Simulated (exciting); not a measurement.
**A series of single points on ScSi2**

System: ScSi2 (3 atoms in the cell).
Method: Kohn-Sham DFT of a periodic cell, PBEsol, all-electron LAPW+lo, shipped species files, no spin polarisation (exciting sodium).

The 7 runs differ only in the geometry, by an even scaling of the cell at fixed fractional positions. The structure derives from an entry of the Crystallography Open Database.

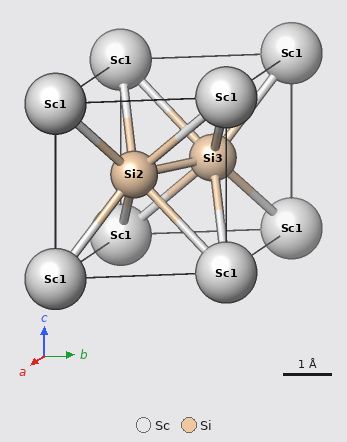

Figure 1. The structure of run 4 (ball-and-stick view of the cell of the calculation, seen slightly off an axis; atoms are numbered from 1 in the order of the input). An atom can appear more than once, as a periodic image.

### Input of run 4
```
<input>
  <title>ScSi2</title>
  <structure speciespath="./" tshift="false">
    <crystal scale="1">
      <basevect>6.916397616130 0.000000000000 0.000000000000</basevect>
      <basevect>-3.458198808065 5.989776038335 0.000000000000</basevect>
      <basevect>0.000000000000 0.000000000000 7.313240102302</basevect>
    </crystal>
    <species speciesfile="Sc.xml" rmt="2">
      <atom coord="0.000000000000 0.000000000000 0.000000000000"/>
    </species>
    <species speciesfile="Si.xml" rmt="1.91">
      <atom coord="0.666666666700 0.333333333300 0.500000000000"/>
      <atom coord="0.333333333300 0.666666666700 0.500000000000"/>
    </species>
  </structure>
  <groundstate do="fromscratch" ngridk="8 8 7" rgkmax="8.6" gmaxvr="14" lmaxapw="10" lmaxmat="10" lmaxvr="8" xctype="GGA_PBE_SOL" stype="Fermi Dirac" swidth="0.00183747" nempty="16" ValenceRelativity="iora*" epsengy="1e-05" epspot="1e-05" maxscl="60" tforce="true" outputlevel="normal"/>
</input>
```

Command:
```bash
OMP_NUM_THREADS=1 exciting_smp
```

Run 2 has the same physical settings and fractional positions; its lattice vectors (Å) are:
```
   3.610534    0.000000    0.000000
  -1.805267    3.126815    0.000000
   0.000000    0.000000    3.817696
```

### Results, with one run withheld

| run | volume per atom (Å³) | free energy per atom, from the lowest run given (meV) |
| --- | --- | --- |
| 1 | 14.067 | 248.49 |
| 2 | 14.367 | ? |
| 3 | 14.666 | 136.16 |
| 4 | 14.965 | 92.04 |
| 5 | 15.265 | 55.08 |
| 6 | 15.564 | 24.54 |
| 7 | 15.863 | 0.00 |

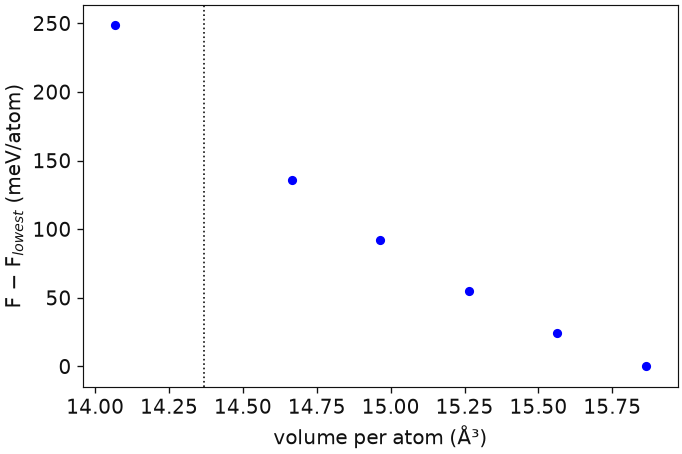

Figure 2. Free energy per atom of the runs given; the dotted line marks run 2.

Fit the runs given and predict run 2.

A cubic polynomial in V^(−2/3) (the Birch–Murnaghan form), fitted to the 6 runs given, misses them by at most 0.06 meV per atom. With x = V^(−2/3) − 0.16408 Å⁻², it reads F = 81.433 + 17710 x + 5.9575e+05 x² + 69753 x³ (meV per atom). At run 2 it gives 187.94 meV per atom, and the run itself gives 188.04. The fit has no minimum inside this range.

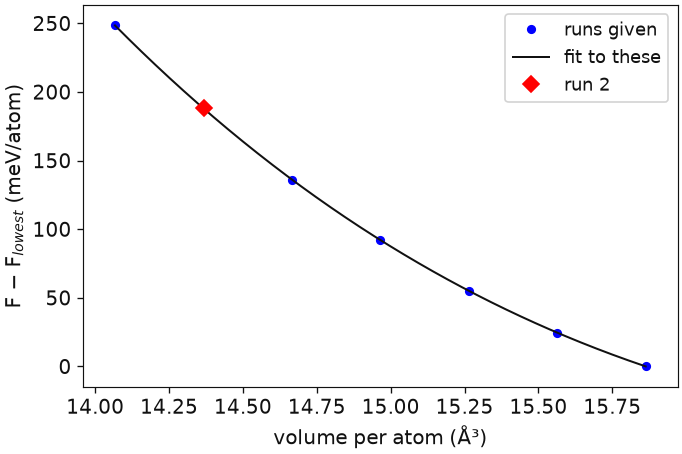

Figure 3. The fit and the withheld run.

### Some lines of the output (run 2)
```
[...]
 Absolute change in total energy   (target) :  0.241784E-04  ( 0.100000E-04)
 Total energy                               :     -1342.36264317
 Fermi energy                               :         0.40357990
 DOS at Fermi energy (states/Ha/cell)       :        48.67113213
 Absolute change in total energy   (target) :  0.179666E-04  ( 0.100000E-04)
 Total energy                               :     -1342.36263897
 Fermi energy                               :         0.40357993
 DOS at Fermi energy (states/Ha/cell)       :        48.67112907
 Absolute change in total energy   (target) :  0.419210E-05  ( 0.100000E-04)
 Total energy                               :     -1342.36263843
 DOS at Fermi energy (states/Ha/cell)       :        48.67112916
 Absolute change in total energy   (target) :  0.545884E-06  ( 0.100000E-04)
 Total energy                               :     -1342.36263842
 DOS at Fermi energy (states/Ha/cell)       :        48.67112864
```

Wall-clock times with 3 atoms in the input: PBEsol single point, 3.5 min; PBEsol equation of state (6 runs), 3.1 to 4.1 min each. They ran on one thread of Arm Neoverse V2. The times give a sense of scale, and aren't a controlled comparison. The hosts were shared, so the times are rough.
